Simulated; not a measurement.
# VF3: which magnetic order is lowest

Wanted: the moments of VF3 and the energy of each order that was tried.

Program: an electronic-structure code. Level of theory: PBEsol with U = 3.2 eV on V d; plane-wave spin-polarised DFT, collinear, default PAW files, self-consistent single point. Results are calculated unless marked as measured.

**1. The starting structure**

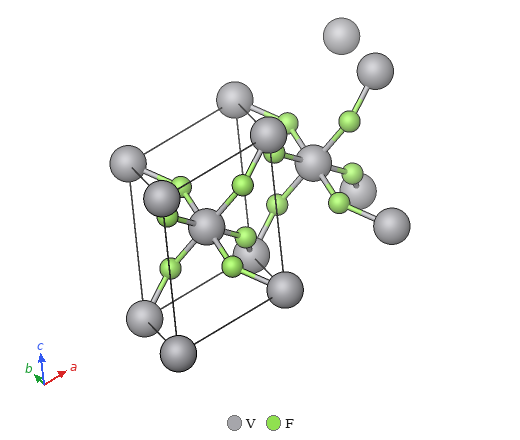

The cell as given, slightly off an axis (vanadium grey, fluorine green). 2×1×1 cells are drawn. Bonds to atoms that aren't drawn are left out. Some periodic images of atoms are drawn too.

Coordinates:

```cif
data_structure
_symmetry_space_group_name_H-M 'P-1'
_symmetry_Int_Tables_number 2
_cell_length_a 5.0520
_cell_length_b 5.0587
_cell_length_c 5.3024
_cell_angle_alpha 62.153
_cell_angle_beta 62.094
_cell_angle_gamma 60.485
_cell_volume 99.16
loop_
_atom_site_label
_atom_site_type_symbol
_atom_site_symmetry_multiplicity
_atom_site_Wyckoff_symbol
_atom_site_fract_x
_atom_site_fract_y
_atom_site_fract_z
_atom_site_occupancy
V1 V 1 h 0.50000 0.50000 0.50000 1
V2 V 1 a 0.00000 0.00000 0.00000 1
F1 F 2 i 0.75817 0.12438 0.74724 1
F2 F 2 i 0.86893 0.62981 0.25117 1
F3 F 2 i 0.37398 0.74203 0.75383 1
```

**2. Order 1, typed as ferro ++**

The first start has every moment pointing the same way.

input.yaml reads:

```yaml
crystal:
  lattice:
    - [5.0519641509, 0.0, 0.0]
    - [2.4921548904, 4.402230155, 0.0]
    - [2.481607343, 1.4412332161, 4.4586518345]
  atoms:
    - { symbol: V, position: [0.5, 0.5, 0.5], spin: 2.0 }
    - { symbol: V, position: [0.0, 0.0, 0.0], spin: 2.0 }
    - { symbol: F, position: [0.75817497, 0.12438178, 0.74723649] }
    - { symbol: F, position: [0.86893019, 0.62981377, 0.25116596] }
    - { symbol: F, position: [0.37397564, 0.74202709, 0.75383495] }
    - { symbol: F, position: [0.24182503, 0.87561822, 0.25276351] }
    - { symbol: F, position: [0.13106981, 0.37018623, 0.74883404] }
    - { symbol: F, position: [0.62602436, 0.25797291, 0.24616505] }
magnetization:
  spin_polarized: true
kpoints:
  mp_grid: { grid: [8, 8, 8] }
hamiltonian:
  xc: pbesol
  hubbard:
    sites: [{ species: V, l: d, u_eff: 3.2 }]
    projectors: ortho-atomic
scf:
  occupations: { method: fermi_dirac, width: 0.05 }
checkpoint:
  write: ground.run
  compress: false
  write_wavefunctions: false
  write_every: 100000
```

On the command line:

```
$ dft run input.yaml --threads 4 --pin off --max-ram 8192MiB --backend cpu --events-out ev --progress --plain --runs-dir out
```

Numbers of over 12 decimals in the logs are rounded to 6 here.

The program printed:

```text
Engine: dft, aarch64-unknown-linux-gnu
Pseudopotentials: kind: paw
Pseudopotential: V, paw, valence charge 13, recommended cutoff 420 eV (normal), V.paw
Pseudopotential: F, paw, valence charge 7, recommended cutoff 420 eV (normal), F.paw
Functional definition: PBEsol
  exchange = pbesol_x
  correlation = pbesol_c
Crystal: 8 atoms, lattice volume = 99.160 Å³
Basis set: ecut = 420 eV, 1925 PW (Γ)
Bands: 44, of which v1, the nominal top of the filled ones, is band 34 counted from 1 (33 counted from 0)
Symmetry: 2 space group operations
Space group: P-1 (ITA 2), of the structure as read, at distance tolerance 4.6e-5 Å
Magnetic group: BNS 2.4 (UNI 4), of the structure as read, at distance tolerance 4.6e-5 Å
k-points: 260 of 512
Non-local potential: V, projectors of the file, l = 0: 3, l = 1: 2, l = 2: 3, l = 3: 1
Non-local potential: F, projectors of the file, l = 0: 2, l = 1: 2, l = 2: 1
PAW form: soft (Blöchl's): semilocal exchange-correlation on the pseudo side does not see the compensation charge
PAW frozen core: V, regenerated for the run's functional, and the local potential with it (the file was generated under x = pbe(κ = 0.804, μ = 0.219515), c = pbe(β = 0.066725))
PAW frozen core: F, regenerated for the run's functional, and the local potential with it (the file was generated under x = pbe(κ = 0.804, μ = 0.219515), c = pbe(β = 0.066725))
PAW one-centre angular grid: V, 590 points (default); XC on 64 Gauss nodes
PAW one-centre angular grid: F, 110 points (default); XC on 64 Gauss nodes
Initial density: superposition of atomic densities (chi_scale 0.1, normalization cell, long waves kept (reshape's long-wave potential 0.01 eV rms))
Starting moments: Σ|m| = 4 μB on 2 of 8 sites
Initial wavefunctions: pseudopotential atomic-orbital guess
Functional: x = pbesol(κ = 0.804, μ = 0.123457), c = pbesol(β = 0.046)
SCF iter   1: F=—  HF=-10582.937352 eV  |F-HF|=—  |Δ(HF+E_count)|=         —  Δρ=1.70e-1 (↑1.70e-1 ↓1.07e-1)  dr2=8.23e1  dr2_m=1.12e0  M=4.000 μB ∫|m|=5.763 μB  β_m=1.00  ethr=3.10e-3  ⟨swp⟩=6.4  Hψ=86129  notcnv=0
preconditioner: auto → Kerker (q_TF=auto, 2.562 Å⁻¹)  [metal: Δε(μ)=0.001 eV  Ē_g=10.448 eV  σ=0.050 eV  W_gap=0.00  n_scr=26 (ndim 8)  ℏωp=26.9 eV  f_vac=0.079  D(μ)=5.69/eV (n_scr^D=58)]
spin=Collinear: Kerker preconditioning applied to the charge; magnetization (m = ρ↑ − ρ↓) channel mixes plain (no charge-response kernel on spin).
SCF iter   2: F=—  HF=-10573.836638 eV  |F-HF|=—  |Δ(HF+E_count)|=    9.10e0  Δρ=3.54e-2 (↑3.54e-2 ↓2.05e-2)  dr2=2.03e0  dr2_m=2.16e-1  M=4.000 μB ∫|m|=4.712 μB  β_m=0.30  ethr=3.10e-3  ⟨swp⟩=3.0  Hψ=54521  notcnv=0  defer=830
SCF iter   3: F=—  HF=-10574.217310 eV  |F-HF|=—  |Δ(HF+E_count)|=   3.81e-1  Δρ=2.73e-2 (↑2.73e-2 ↓1.48e-2)  dr2=1.23e0  dr2_m=1.51e-1  M=4.000 μB ∫|m|=4.664 μB  β_m=0.30  ethr=2.98e-3  ⟨swp⟩=2.0  Hψ=28898  notcnv=0  defer=1453
SCF iter   4: F=—  HF=-10574.436399 eV  |F-HF|=—  |Δ(HF+E_count)|=   2.19e-1  Δρ=1.45e-2 (↑1.24e-2 ↓1.45e-2)  dr2=2.21e-1  dr2_m=1.00e-1  M=4.000 μB ∫|m|=4.572 μB  β_m=0.30  ethr=1.81e-3  ⟨swp⟩=2.5  Hψ=40957  notcnv=0  defer=1444
SCF iter   5: F=—  HF=-10574.683021 eV  |F-HF|=—  |Δ(HF+E_count)|=   2.47e-1  Δρ=1.59e-2 (↑1.59e-2 ↓8.20e-3)  dr2=1.08e-1  dr2_m=1.10e-1  M=4.000 μB ∫|m|=4.491 μB  β_m=0.30  ethr=3.25e-4  ⟨swp⟩=2.2  Hψ=29515  notcnv=0  defer=1444
SCF iter   6: F=—  HF=-10574.950272 eV  |F-HF|=—  |Δ(HF+E_count)|=   2.67e-1  Δρ=1.63e-2 (↑1.63e-2 ↓7.13e-3)  dr2=1.17e-1  dr2_m=1.07e-1  M=4.000 μB ∫|m|=4.401 μB  β_m=0.30  ethr=1.59e-4  ⟨swp⟩=2.8  Hψ=40211  notcnv=0  defer=1437
SCF iter   7: F=—  HF=-10575.198358 eV  |F-HF|=—  |Δ(HF+E_count)|=   2.48e-1  Δρ=1.35e-2 (↑1.35e-2 ↓5.91e-3)  dr2=3.94e-2  dr2_m=8.03e-2  M=4.000 μB ∫|m|=4.355 μB  β_m=0.30  ethr=1.59e-4  ⟨swp⟩=2.2  Hψ=31137  notcnv=0  defer=1423
SCF iter   8: F=—  HF=-10575.381690 eV  |F-HF|=—  |Δ(HF+E_count)|=   1.83e-1  Δρ=8.29e-3 (↑8.29e-3 ↓7.31e-3)  dr2=1.79e-2  dr2_m=4.75e-2  M=4.000 μB ∫|m|=4.321 μB  β_m=0.30  ethr=5.79e-5  ⟨swp⟩=2.3  Hψ=44515  notcnv=0  defer=1413
SCF iter   9: F=—  HF=-10575.489414 eV  |F-HF|=—  |Δ(HF+E_count)|=   1.08e-1  Δρ=6.82e-3 (↑6.82e-3 ↓5.23e-3)  dr2=2.09e-3  dr2_m=3.25e-2  M=4.000 μB ∫|m|=4.270 μB  β_m=0.30  ethr=2.63e-5  ⟨swp⟩=2.1  Hψ=38034  notcnv=0  defer=1413
Mixer restart at iter 9: flushing history
spin-set hold released at iteration 9 (site moments contracting): the magnetisation degrees of freedom join the quasi-Newton model from the next iteration; the mixer history was flushed
[...]
SCF iter  29: F=—  HF=-10575.659228 eV  |F-HF|=—  |Δ(HF+E_count)|=   3.79e-6  Δρ=2.32e-5 (↑2.32e-5 ↓1.90e-5)  dr2=9.26e-7  dr2_m=3.22e-8  M=4.000 μB ∫|m|=4.135 μB  β_m=0.81  ethr=6.12e-10  ⟨swp⟩=2.6  Hψ=39728  notcnv=0  defer=1406
SCF iter  30: F=—  HF=-10575.659230 eV  |F-HF|=—  |Δ(HF+E_count)|=   1.59e-6  Δρ=1.04e-5 (↑1.04e-5 ↓5.66e-6)  dr2=9.33e-8  dr2_m=2.17e-8  M=4.000 μB ∫|m|=4.135 μB  β_m=0.94  ethr=1.47e-10  ⟨swp⟩=1.3  Hψ=65041  notcnv=0
iter 31 met the thresholds in force, and the SCF goes on: an eigenvalue changes by 0.51 meV, over its tolerance of 0.50 meV (output.eigenvalues, Limitations)
SCF iter  31: F=-10575.659230 eV  HF=-10575.659230 eV  |F-HF|=3.61e-8  |Δ(HF+E_count)|=   3.33e-7  Δρ=6.40e-6 (↑6.40e-6 ↓2.45e-6)  dr2=3.72e-8  dr2_m=7.47e-9  M=4.000 μB ∫|m|=4.135 μB  β_m=0.97  ethr=1.37e-10  ⟨swp⟩=3.0  Hψ=55432  notcnv=0
SCF iter  32: F=-10575.659230 eV  HF=-10575.659230 eV  |F-HF|=1.49e-8  |Δ(HF+E_count)|=   1.05e-7  Δρ=5.47e-6 (↑5.47e-6 ↓1.21e-6)  dr2=1.71e-8  dr2_m=6.06e-9  M=4.000 μB ∫|m|=4.135 μB  ethr=5.48e-11  ⟨swp⟩=1.0  Hψ=64115  notcnv=0
SCF 1 converged in 32 iterations: F = -10575.659230 eV  dr2 = 1.71e-8
  greatest PAW one-centre occupation: 1.000 electrons in one spin orbital (limit 2), on the V atom at site 1 (counted from 0), in its partial waves of l = 0
Initial density: read from a saved state, or passed on in memory by an earlier SCF of this step, an earlier step, the calling program or the single point that the run made first
Starting moments: Σ|m| = 4 μB on 2 of 8 sites; this step starts from the density that it was given
Initial wavefunctions: those read from a saved state, or passed on in memory by an earlier step or the calling program
iter 1 solved again at ethr=2.50e-11 eV; its pass at ethr=1.47e-6 eV (dr2=1.70e-8 eV) is discarded
SCF iter   1: F=—  HF=-10575.659230 eV  |F-HF|=—  |Δ(HF+E_count)|=         —  Δρ=5.46e-6 (↑5.46e-6 ↓1.21e-6)  dr2=1.70e-8  dr2_m=6.05e-9  M=4.000 μB ∫|m|=4.135 μB  ethr=2.50e-11  ⟨swp⟩=1.0  Hψ=100450  notcnv=0
preconditioner: auto → Resta (q_TF=auto, 2.562 Å⁻¹)  ε∞=5.0  [insulator: Δε(μ)=1.632 eV  Ē_g=13.490 eV  σ=0.050 eV  W_gap=1.00  n_scr=26 (ndim 8)  ℏωp=26.9 eV  f_vac=0.169  D(μ)=0.00/eV (n_scr^D=0)  ε∞_Penn≈5.0]
spin=Collinear: Resta preconditioning applied to the charge; magnetization (m = ρ↑ − ρ↓) channel mixes plain (no charge-response kernel on spin).
SCF iter   2: F=—  HF=-10575.659233 eV  |F-HF|=—  |Δ(HF+E_count)|=   2.81e-6  Δρ=1.16e-4 (↑1.16e-4 ↓9.99e-5)  dr2=3.64e-5  dr2_m=3.14e-7  M=4.000 μB ∫|m|=4.136 μB  ethr=1.47e-6  ⟨swp⟩=1.0  Hψ=65563  notcnv=0
SCF iter   3: F=—  HF=-10575.659225 eV  |F-HF|=—  |Δ(HF+E_count)|=   7.30e-6  Δρ=1.37e-5 (↑1.37e-5 ↓6.93e-6)  dr2=1.29e-7  dr2_m=4.71e-8  M=4.000 μB ∫|m|=4.135 μB  ethr=6.35e-8  ⟨swp⟩=1.0  Hψ=47840  notcnv=0
SCF iter   4: F=-10575.659230 eV  HF=-10575.659230 eV  |F-HF|=1.82e-9  |Δ(HF+E_count)|=   4.93e-6  Δρ=1.49e-6 (↑1.48e-6 ↓1.49e-6)  dr2=3.74e-9  dr2_m=3.50e-10  M=4.000 μB ∫|m|=4.135 μB  ethr=1.47e-10  ⟨swp⟩=1.0  Hψ=65124  notcnv=0
an SCF along what the orbitals of the run's state read of its open shells (or to have them read: on a GPU, or by another smearing), with the run's symmetry operations kept, reached no lower state that the run goes on to. This is no proof of a minimum
SCF converged after 32 iterations
an eigenvalue changed by more than its tolerance at an iteration that met the thresholds in force, so the SCF went on 1 time: the last check found none over its tolerance
Magnetization: 4.0000 μB (36.0000 up, 32.0000 down)
Absolute magnetization: 4.1420 μB (∫|ρ↑−ρ↓|, with the PAW one-centre terms)
Spin contamination: 0.0145 ħ² per cell (⟨S²⟩ above its minimum at these occupations)
Per-site moments (μB) at R_I (Å): [(1.526748, 0.791871), (1.524507, 0.790464), (0.00293716, 0.790464), (0.00603281, 0.797799), (0.00182078, 0.791871), (0.00293716, 0.790464), (0.00603281, 0.797799), (0.00182078, 0.791871)]
Free energy (F): -10575.659230 eV
Harris-Foulkes:  -10575.659230 eV  (|F-HF|=1.49e-8)
Internal energy: -10575.659230 eV  (E = F + TS)
E sigma→0 (E₀):  -10575.659230 eV
Fermi energy:    5.687016 eV
--- Per-component energies (eV) ---
  E_band       = -821.532954
  E_kinetic    = 1898.743719
  E_local      = -6664.951875  (includes V_loc(G=0)·N_el)
  E_nonlocal   = 355.464271
  E_hartree    = 2654.345458
  E_xc         = -724.978975
  E_vxc        = -930.429292  (∫ρ·V_xc dr)
  E_hubbard    = 3.052194  (on-site DFT+U / exact-exchange correction)
  E_vhub       = -3.753742  (the Hubbard potential's part of the band-sum identity)
  E_paw        = -3333.788590  (= ΣΔE_a)
  E_vpaw       = -785.309031  (= ΣTr[D̂ρ^β])
  E_aug_tail   = 0.012809  (compensation charges beyond the density's cutoff)
  E_ewald      = -4764.112255
  E_core_change = 0.554014  (= ΣΔE_core)
  E_smearing   = -0.000000  (= −TS)
  E_closure    = -0.000000  (closes the sum)
  Σ components = -10575.659230   (vs F -10575.659230, Δ=0.00e0)
Occupation matrices written to <dir>
```

Elapsed: 4 min, on 4 threads of Arm Neoverse V2, shared host; peak memory 5.5 GiB.

The column dr2 measures how far the density is from self-consistency, as an energy; F and HF (Harris–Foulkes) agree once it is small.

Site moment by atom:

```
atom  site moment (μB)
  V1              1.53
  V2              1.52
  F3              0.00
  F4              0.01
  F5              0.00
  F6              0.00
  F7              0.01
  F8              0.00
```

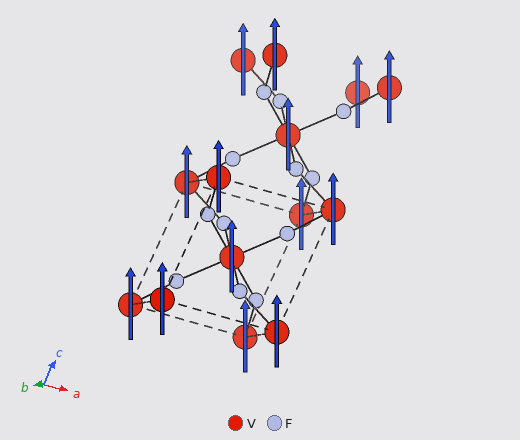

Site moment as arrows, the longest 1.53 μB. Up and down stand for the sign. Arrows give size and sign along the axis of quantisation, drawn up and down the page. Bonds to atoms that aren't drawn are left out. 1×1×2 cells are drawn. Some periodic images of atoms are drawn too.

The run ends ferromagnetic, with moments up to 1.53 μB.

**3. Order 2, typed as antiferro +−**

Now an order with opposed moments, at the same cutoff and smearing.

To compare like with like, the orbital state of the lowest run so far is carried over.

input.yaml reads:

```yaml
crystal:
  lattice:
    - [5.0519641509, 0.0, 0.0]
    - [2.4921548904, 4.402230155, 0.0]
    - [2.481607343, 1.4412332161, 4.4586518345]
  atoms:
    - { symbol: V, position: [0.5, 0.5, 0.5], spin: 2.0 }
    - { symbol: V, position: [0.0, 0.0, 0.0], spin: -2.0 }
    - { symbol: F, position: [0.75817497, 0.12438178, 0.74723649] }
    - { symbol: F, position: [0.86893019, 0.62981377, 0.25116596] }
    - { symbol: F, position: [0.37397564, 0.74202709, 0.75383495] }
    - { symbol: F, position: [0.24182503, 0.87561822, 0.25276351] }
    - { symbol: F, position: [0.13106981, 0.37018623, 0.74883404] }
    - { symbol: F, position: [0.62602436, 0.25797291, 0.24616505] }
magnetization:
  spin_polarized: true
kpoints:
  mp_grid: { grid: [8, 8, 8] }
hamiltonian:
  xc: pbesol
  hubbard:
    occupation_matrices:
      a0_more:
        matrix:
          - [0.2574, -0.0471, 0.1924, -0.0591, 0.2254]
          - [-0.0471, 0.514, 0.0255, -0.3407, -0.1642]
          - [0.1924, 0.0255, 0.5016, -0.1609, 0.2845]
          - [-0.0591, -0.3407, -0.1609, 0.6615, 0.0359]
          - [0.2254, -0.1642, 0.2845, 0.0359, 0.5838]
      a0_less:
        matrix:
          - [0.0822, 0.0014, -0.0058, 0.0009, -0.0056]
          - [0.0014, 0.1375, 0.0061, 0.0448, 0.0211]
          - [-0.0058, 0.0061, 0.1407, 0.0283, -0.0397]
          - [0.0009, 0.0448, 0.0283, 0.101, 0.0002]
          - [-0.0056, 0.0211, -0.0397, 0.0002, 0.1013]
      a1_more:
        matrix:
          - [0.2412, 0.1798, -0.066, 0.2149, -0.0317]
          - [0.1798, 0.5224, 0.0019, 0.2923, -0.1624]
          - [-0.066, 0.0019, 0.5016, -0.1549, -0.3449]
          - [0.2149, 0.2923, -0.1549, 0.5717, 0.0196]
          - [-0.0317, -0.1624, -0.3449, 0.0196, 0.6806]
      a1_less:
        matrix:
          - [0.0826, -0.005, 0.0025, -0.0055, 0.0009]
          - [-0.005, 0.1452, -0.0001, -0.0457, 0.0255]
          - [0.0025, -0.0001, 0.133, 0.0219, 0.04]
          - [-0.0055, -0.0457, 0.0219, 0.1016, 0.0]
          - [0.0009, 0.0255, 0.04, 0.0, 0.1003]
    sites:
      - { site: 0, l: d, u_eff: 3.2, starting_ns: [{ spin: up, occupation_matrix: a0_more }, { spin: down, occupation_matrix: a0_less }] }
      - { site: 1, l: d, u_eff: 3.2, starting_ns: [{ spin: up, occupation_matrix: a1_less }, { spin: down, occupation_matrix: a1_more }] }
    projectors: ortho-atomic
scf:
  occupations: { method: fermi_dirac, width: 0.05 }
  lower_state_search: "off"
checkpoint:
  write: ground.run
  compress: false
  write_wavefunctions: false
  write_every: 100000
```

The program printed:

```text
[...]
Crystal: 8 atoms, lattice volume = 99.160 Å³
Basis set: ecut = 420 eV, 1925 PW (Γ)
Bands: 44, of which v1, the nominal top of the filled ones, is band 34 counted from 1 (33 counted from 0)
Symmetry: 2 space group operations
[...]
k-points: 260 of 512
[...]
Starting moments: Σ|m| = 4 μB on 2 of 8 sites
Starting magnetic order: compensated ferrimagnet; no operation exchanges its spin sublattices
[...]
SCF iter   1: F=—  HF=-10582.717754 eV  |F-HF|=—  |Δ(HF+E_count)|=         —  Δρ=1.24e-1 (↑1.24e-1 ↓1.24e-1)  dr2=6.22e1  dr2_m=5.45e-1  M=0.001 μB ∫|m|=4.596 μB  β_m=1.00  ethr=3.10e-3  ⟨swp⟩=6.2  Hψ=83755  notcnv=0  defer=57
[...]
SCF iter  36: F=-10575.635334 eV  HF=-10575.635334 eV  |F-HF|=5.66e-10  |Δ(HF+E_count)|=   1.06e-8  Δρ=9.58e-7 (↑9.06e-7 ↓9.58e-7)  dr2=9.23e-10  dr2_m=3.01e-10  M=0.000 μB ∫|m|=4.028 μB  ethr=4.08e-12  ⟨swp⟩=1.0  Hψ=64764  notcnv=0
SCF 1 converged in 36 iterations: F = -10575.635334 eV  dr2 = 9.23e-10
[...]
SCF converged after 36 iterations
[...]
Magnetization: 0.0000 μB (34.0000 up, 34.0000 down)
Absolute magnetization: 4.0282 μB (∫|ρ↑−ρ↓|, with the PAW one-centre terms)
[...]
Per-site moments (μB) at R_I (Å): [(1.497887, 0.791871), (-1.495754, 0.790464), (0.00492119, 0.790464), (-0.00134118, 0.797799), (-0.00373871, 0.791871), (0.00492119, 0.790464), (-0.00134118, 0.797799), (-0.00373871, 0.791871)]
Free energy (F): -10575.635334 eV
[...]
Internal energy: -10575.635334 eV  (E = F + TS)
E sigma→0 (E₀):  -10575.635334 eV
Fermi energy:    5.643366 eV
[...]
--- Specified on-site occupations, and those of the state reported ---
  electrons in the specified blocks: 6.1612 specified, 6.1549 found
  site 0 (l=d) ↑: largest change of an orbital's occupation 0.1294; electrons 2.5183 specified, 2.4931 found; spectral distance 0.0207
  site 1 (l=d) ↓: largest change of an orbital's occupation 0.1229; electrons 2.5175 specified, 2.4926 found; spectral distance 0.0205
[...]
Occupation matrices written to <dir>
```

It took 95 s on 4 threads; peak memory 1.9 GiB; 6.2 min of CPU time.

Site moment by atom:

```
atom  site moment (μB)
  V1              1.50
  V2             -1.50
  F3              0.00
  F4              0.00
  F5              0.00
  F6              0.00
  F7              0.00
  F8              0.00
```

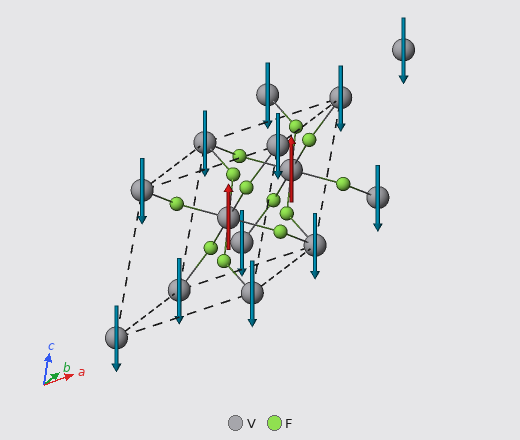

Site moment as arrows, the longest 1.50 μB. Up and down stand for the sign. Arrows give size and sign along the axis of quantisation, drawn up and down the page. The two directions have two colours. Bonds to atoms that aren't drawn are left out. 1×2×1 cells are drawn. Some periodic images of atoms are drawn too.

The run ends antiferromagnetic, with moments up to 1.50 μB, 2.99 meV an atom above the first run in free energy.

(Part 1 of 2 ends here.)

[Logs and program files are shortened in this print: banners, set-up blocks, solver, clock and traceback lines can be left out without a mark of their own.]

[Logs are printed without paths, hosts, clocks, repeated set-up lines and the standing remarks that a program may print on its own settings, such as how far it seeks lower states.]

[Hosts, paths, dates, database ids (printed as entryN), source tags and the programs' standing remarks are cut or masked in the printed files.]

[Where a cell is said to come from a database of computed structures, the database is the Materials Project.]
